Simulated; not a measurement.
# AlHO (singlet): inputs that go wrong at distance Al1–H3 = 2.522 Å

2 inputs are run for AlHO (singlet) as typed; the log has to tell whether the result can be used and what must change.

Computed with an electronic-structure code, Gaussian basis. Level: the settings change from run to run.

24 further runs of the same task are left out: 6 for a known fault of the program, 2 for a mislabelled method, 9 that didn't finish, 7 set aside as unsound or not needed.

**1. What is computed**

The geometry derives from a PBE0/def2-TZVP stationary point (not a proven minimum). One bond is set to the value named and the two fragments are kept rigid.

3 atoms, charge 0, spin multiplicity 1.

Atoms are counted from 1 here; the program's logs count them from 0.

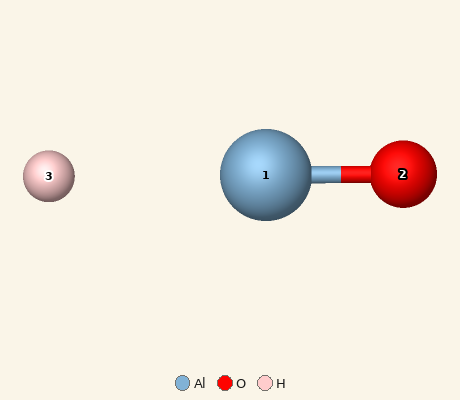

The geometry (aluminium light blue, oxygen red, hydrogen pink); atoms are numbered from 1 in the order of the file.

**2. Try 1**

Input file in.yaml:

```yaml
crystal:
  periodic: [false, false, false]
  atoms:
    - {symbol: Al, position_ang: [0.050000, 0.000000, -1.903165]}
    - {symbol: O, position_ang: [0.000000, 0.000000, -1.903165]}
    - {symbol: H, position_ang: [0.000000, 0.000000, 2.212583]}
basis:
  gaussian: {orbitals: cc-pVDZ, fitting: {mean_field: def2-universal-jkfit}}
correlation: {method: sc_nevpt2, electrons: all, active_space: {window: {electrons: 2, orbitals: 2}, states: [{multiplicity: 1, weights: [1, 1, 1]}, {multiplicity: 3, weights: [1]}]}}
```

Run with:

```
dft run in.yaml --threads 1 --pin off --events-out ev --progress --plain --max-ram 2393MiB
```

The program printed:

```text
Functional definition: HF
  name "HF"
  cite "Fock, Z. Phys. 61, 126 (1930) doi:10.1007/BF01340294"
  parent pbe
  exchange = exact_x
  correlation = 0
223 factors; integrals over basis functions are off by at most 6.8e-1 eV
mean field evaluation 1: about 13533.3387 eV, gradient 1.5e2 eV
mean field evaluation 2: about 13537.1546 eV, gradient 4.7e1 eV
mean field evaluation 4: about 13525.2671 eV, gradient 1.7e1 eV
mean field evaluation 8: about 13522.2975 eV, gradient 2.0e0 eV
mean field evaluation 16: about 13521.5008 eV, gradient 3.9e0 eV
mean field evaluation 32: about 13523.2372 eV, gradient 1.3e1 eV
mean field evaluation 64: about 13521.2019 eV, gradient 2.9e0 eV
mean field evaluation 96: about 13528.9327 eV, gradient 3.7e1 eV
mean field 13521.16417943 eV, 496.8936186198 hartree, gradient 1.9e-6 eV, S^2 0.000000; 13 other end points of the search recorded, 0 dependent functions left out; unrestricted orbitals would lower it
reference 13521.16417943 eV, 496.8936186198 hartree; 11, 11 occupied and 26, 26 virtual orbitals, 223 factors
state 13520.67581839 eV, 496.8756716825 hartree
state 13521.67869065 eV, 496.9125265583 hartree
state 13522.43954442 eV, 496.9404874187 hartree
state 13520.67581839 eV, 496.8756716825 hartree; corrected 13514.58899676 eV, 496.6519851134 hartree
state 13521.67869065 eV, 496.9125265583 hartree; corrected 13515.29189790 eV, 496.6778162540 hartree
state 13522.43954442 eV, 496.9404874187 hartree; corrected 13516.02604069 eV, 496.7047955038 hartree
state 13520.04795398 eV, 496.8525980912 hartree
state 13520.04795398 eV, 496.8525980912 hartree; corrected 13514.13362507 eV, 496.6352505126 hartree
Total energy: 13515.01014010 eV, 496.6674618459 hartree
```

Wall time 1.1 s (1 thread of Arm Neoverse V1, shared host).

**Diagnosis.** The run converged, which proves nothing about the input. One atom lies on top of another. The shortest distance is 0.05 Å, against 1.59 Å in the geometry of step 1. Its energy belongs to another geometry. Cure: restore its position.

**3. Try 2**

Input file in.yaml:

```yaml
crystal:
  periodic: [false, false, false]
  atoms:
    - {symbol: Al, position_ang: [0.000000, 0.000000, -0.163743]}
    - {symbol: O, position_ang: [0.000000, 0.000000, -1.007155]}
    - {symbol: H, position_ang: [0.000000, 0.000000, 1.170899]}
basis:
  gaussian: {orbitals: cc-pVDZ}
magnetization: {spin_polarized: true, initial_magnetization: 0}
correlation: {method: ccsd_t, electrons: outside_noble_gas}
```

Launched as before.

The program printed, shortened:

```text
Functional definition: HF
  name "HF"
  cite "Fock, Z. Phys. 61, 126 (1930) doi:10.1007/BF01340294"
  parent pbe
[...]
356 factors; integrals over basis functions are off by at most 1.2e-3 eV
[...]
mean field -8569.03345013 eV, -314.9061709926 hartree, gradient 2.8e-6 eV, S^2 0.946333; 20 other end points of the search recorded, 0 dependent functions left out
determinant -8569.03345013 eV, -314.9061709926 hartree, with singles and doubles -8574.42354538 eV, -315.1042533398 hartree
determinant -8569.01448521 eV, -314.9054740450 hartree, with singles and doubles -8574.31186491 eV, -315.1001491580 hartree
determinant -8568.90112166 eV, -314.9013080110 hartree, with singles and doubles -8574.97122501 eV, -315.1243801948 hartree
determinant -8568.32526291 eV, -314.8801455924 hartree, with singles and doubles -8575.07397116 eV, -315.1281560464 hartree
[...]
determinant -8569.03345013 eV, -314.9061709926 hartree, with singles and doubles -8574.30353443 eV, -315.0998430186 hartree
determinant -8568.90112166 eV, -314.9013080110 hartree, with singles and doubles -8575.03771526 eV, -315.1268236666 hartree
determinant -8568.32526291 eV, -314.8801455924 hartree, with singles and doubles -8575.09542903 eV, -315.1289446086 hartree
determinant -8568.31956185 eV, -314.8799360822 hartree, with singles and doubles -8575.09939196 eV, -315.1290902434 hartree
6 core orbitals not correlated: weight in the atoms' cores, before any rotation towards them, 0.986 or more for the frozen orbitals, at most 0.004 for the correlated occupied ones
reference -8568.31956185 eV, -314.8799360822 hartree; 5, 5 occupied and 26, 26 virtual orbitals, 356 factors
second order -6.21664277 eV of doubles, -0.00000000 eV of singles
cycle   1  -6.77982850 eV  change    1.6e-6 eV  update   2.9e-6
perturbative correction -0.19992895 eV, -0.0073472535 hartree
Total energy: -8575.29931930 eV, -315.1364374376 hartree
```

Run time: 5.5 s. Hardware: 1 thread of Arm Neoverse V1, shared host.

**Diagnosis.** The run converged, which proves nothing about the input. The coordinates are scaled by the bohr-ångström factor. The shortest distance is 0.84 Å, against 1.59 Å in the geometry of step 1. Its energy belongs to another geometry. To mend it, restore the coordinates in ångström.

**4. How the runs ended**

```
try                   level      ended                                                   cause   time
  1     NEVPT2(2,2)/cc-pVDZ  converged                         one atom lies on top of another  1.1 s
  2  CCSD(T) on UHF/cc-pVDZ  converged  the coordinates are scaled by the bohr-ångström factor  5.5 s
```

2 converged. The input that converges on a wrong geometry or spin is the dangerous one: no error points at it, so geometry and ⟨S²⟩ have to be checked.
